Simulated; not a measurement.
# Single-point calculation of Zr$_{2}$Au

Zr$_{2}$Au (I4/mmm, 3 atoms in the cell), computed with DFT, PBE, plane waves, PAW, no spin polarisation.

The structure derives from an entry of the Crystallography Open Database. Figures and captions count atoms from 1; the log counts them from 0 in places.

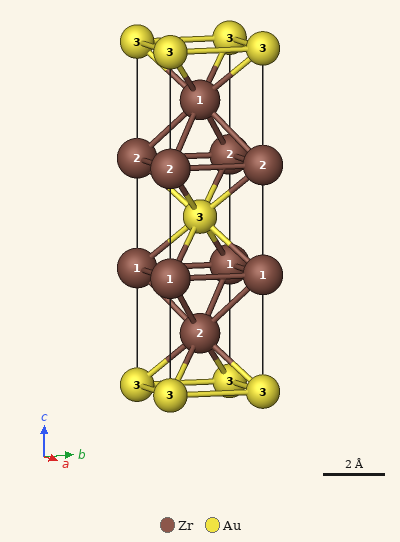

**Figure 1.** The structure (ball-and-stick view of the cell 2 times as large as that of the calculation, set on its symmetry axes, seen slightly off an axis; atoms are numbered from 1 in the order of the input). An atom can appear more than once, as a periodic image.

Input
```yaml
crystal:
  lattice:
    - [-1.6359999291, 1.6359999291, 5.7499997509]
    - [1.6359999291, -1.6359999291, 5.7499997509]
    - [1.6359999291, 1.6359999291, -5.7499997509]
  atoms:
    - { symbol: Zr, position: [0.34, 0.34, 0.0] }
    - { symbol: Zr, position: [0.66, 0.66, 0.0] }
    - { symbol: Au, position: [0.0, 0.0, 0.0] }
basis:
  ecutwfc: 500
  ecutrho_ratio: 4
kpoints:
  mp_grid: { grid: [14, 14, 14] }
hamiltonian:
  xc: pbe
scf:
  occupations: { method: fermi_dirac, width: 0.1 }
output:
  forces: true
  stress: true
```

Machine: 4 threads of Arm Neoverse V1, 24 GiB of memory available, shared host.

Command:
```bash
dft run input.yaml --threads 4 --pin off --max-ram 9216MiB --backend cpu --events-out ev --progress --plain --runs-dir out
```

What the program printed
```
basis.fft_grid_basis auto: the FFT boxes are laid along the combinations [[1, 0, 1], [0, 1, 1], [0, 0, 1]] of the cell's own vectors, 3.272, 3.272 and 6.198 Å long. The dense box has 24×24×48 points. Along the cell's own vectors, as sized, it would have 48×48×48, 4.00 times as many. Of the 16 symmetry operations that the crystal satisfies within crystal.symmetry.tolerance (time reversal apart; of a slab, those that keep its plane) the dense box along the cell's own vectors carries 16, and the one as laid loses 12 of those. basis.fft_grid_basis: typed keeps the cell's own vectors: state it where this run's energies or levels are differenced outside the engine with another run's, or held beside a run that keeps those vectors.
Engine: dft, aarch64-unknown-linux-gnu
Pseudopotentials: kind: paw
Pseudopotential: Zr, paw, valence charge 12, recommended cutoff 420 eV (normal), Zr.paw
Pseudopotential: Au, paw, valence charge 19, recommended cutoff 420 eV (normal), Au.paw
Functional definition: PBE
  parameter kappa = 0.804
  parameter beta = 0.06672455060314922
  exchange = pbe_x(kappa = kappa, mu = beta*pi^2/3)
  correlation = pbe_c(beta = beta)
Crystal: 3 atoms, lattice volume = 61.559 Å³
Basis set: ecut = 500 eV, 1565 PW (Γ), FFT grids on a1+a3, a2+a3, a3, exchange–correlation on 48×48×96 points (8 copies of the dense FFT grid, shifted against one another)
Bands: 26, of which v1, the nominal top of the filled ones, is band 22 counted from 1 (21 counted from 0)
Symmetry: 16 space group operations
Space group: I4/mmm (ITA 139), of the structure as read, at distance tolerance 3.9e-5 Å
k-points: 244 of 2744
Non-local potential: Zr, projectors of the file, l = 0: 3, l = 1: 2, l = 2: 2, l = 3: 2
Non-local potential: Au, projectors of the file, l = 0: 3, l = 1: 2, l = 2: 2, l = 3: 1
PAW form: soft (Blöchl's): semilocal exchange-correlation on the pseudo side does not see the compensation charge
PAW one-centre angular grid: Zr, 590 points (default); XC on 64 Gauss nodes
PAW one-centre angular grid: Au, 590 points (default); XC on 64 Gauss nodes
Initial density: superposition of atomic densities (neutral atoms: chi_scale 0, normalization atom), corrected by the library's trained network
Initial wavefunctions: pseudopotential atomic-orbital guess
Functional: x = pbe(κ = 0.804, μ = 0.2195149727645171), c = pbe(β = 0.06672455060314922)
SCF iter   1: F=—  HF=-21518.283293 eV  |F-HF|=—  |Δ(HF+E_count)|=         —  Δρ=4.68e-3  dr2=1.10e-2  ethr=1.77e-3  ⟨swp⟩=4.0  Hψ=21702  notcnv=0
preconditioner: auto → Kerker (q_TF=auto, 2.570 Å⁻¹)  [metal: Δε(μ)=0.023 eV  Ē_g=5.183 eV  σ=0.100 eV  W_gap=0.06  n_scr=20 (ndim 8)  ℏωp=20.6 eV  f_vac=0.000  D(μ)=1.64/eV (n_scr^D=12)]
SCF iter   2: F=—  HF=-21518.285099 eV  |F-HF|=—  |Δ(HF+E_count)|=   1.81e-3  Δρ=2.82e-3  dr2=4.56e-3  ethr=2.55e-5  ⟨swp⟩=1.9  Hψ=8778  notcnv=0
SCF iter   3: F=—  HF=-21518.285397 eV  |F-HF|=—  |Δ(HF+E_count)|=   2.97e-4  Δρ=3.38e-4  dr2=5.98e-5  ethr=1.06e-5  ⟨swp⟩=2.2  Hψ=8011  notcnv=0
SCF iter   4: F=—  HF=-21518.285394 eV  |F-HF|=—  |Δ(HF+E_count)|=   2.60e-6  Δρ=6.91e-5  dr2=2.36e-6  ethr=1.39e-7  ⟨swp⟩=2.1  Hψ=8573  notcnv=0
SCF iter   5: F=—  HF=-21518.285394 eV  |F-HF|=—  |Δ(HF+E_count)|=   4.37e-7  Δρ=1.64e-5  dr2=1.33e-7  ethr=5.49e-9  ⟨swp⟩=2.3  Hψ=9927  notcnv=0
SCF iter   6: F=-21518.285394 eV  HF=-21518.285394 eV  |F-HF|=1.55e-9  |Δ(HF+E_count)|=   2.52e-8  Δρ=3.08e-6  dr2=5.75e-9  ethr=2.33e-10  ⟨swp⟩=4.0  Hψ=20630  notcnv=0
SCF 1 converged in 6 iterations: F = -21518.285394 eV  dr2 = 5.75e-9
  greatest PAW one-centre occupation: 1.000 electrons in one spin orbital (limit 2), on the Au atom at site 2 (counted from 0), in its partial waves of l = 0
```

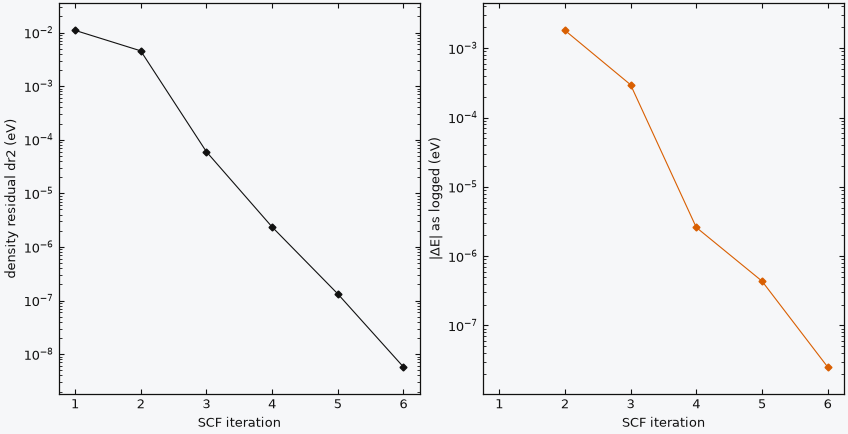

**Figure 2.** Convergence of the self-consistent field: density residual dr2 and size of the energy change against the SCF iteration. The residual falls at every step.

```
SCF converged after 6 iterations
Free energy (F): -21518.285394 eV
Harris-Foulkes:  -21518.285394 eV  (|F-HF|=1.55e-9)
Internal energy: -21518.227278 eV  (E = F + TS)
E sigma→0 (E₀):  -21518.256336 eV
Entropy (-TS):   -0.058117 eV (-19.372 meV/atom)
Fermi energy:    16.610467 eV
--- Per-component energies (eV) ---
  E_band       = -435.385721
  E_kinetic    = 1272.031381
  E_local      = -3459.088303  (includes V_loc(G=0)·N_el)
  E_nonlocal   = 230.584451
  E_hartree    = 1350.718185
  E_xc         = -553.380898
  E_vxc        = -659.812471  (∫ρ·V_xc dr)
  E_paw        = -15613.131483  (= ΣΔE_a)
  E_vpaw       = -520.535884  (= ΣTr[D̂ρ^β])
  E_aug_tail   = 0.000770  (compensation charges beyond the density's cutoff)
  E_ewald      = -4745.961380
  E_smearing   = -0.058117  (= −TS)
  E_closure    = 0.000000  (closes the sum)
  Σ components = -21518.285394   (vs F -21518.285394, Δ=0.00e0)
--- Forces (eV/Å), atoms counted from 1 ---
  atom   1  Zr     0.00000000     0.00000000    -0.04755635
  atom   2  Zr    -0.00000000     0.00000000     0.04755635
  atom   3  Au     0.00000000     0.00000000     0.00000000
  max |Σ_I F_I| component: 1.30e-18 eV/Å
--- Stress (GPa, compression-positive) ---
        4.898316       0.000000      -0.000000
        0.000000       4.898316       0.000000
       -0.000000       0.000000       5.275595
  P = ⅓ Tr σ = 5.0241 GPa (50.241 kbar)
```

Summary

- outcome: converged
- space group (tolerance 0.01 Å): I4/mmm (139)
- electrons treated: 43
- free energy: −21518.2854 eV
- Fermi energy: 16.610 eV
- pressure: 5.02 GPa
- largest force (length of the vector): 0.048 eV/Å
- wall time: 5.5 s (CPU time 21 s)
- peak memory: 0.64 GiB

Notes

Settings chosen away from the usual ones: hamiltonian.xc = "pbe", scf.occupations.method = "fermi_dirac", scf.occupations.width = 0.1. Spin–orbit coupling is left out, which matters for Au. The cell is under a pressure of 5.0 GPa at this level, so it is not at its equilibrium volume.
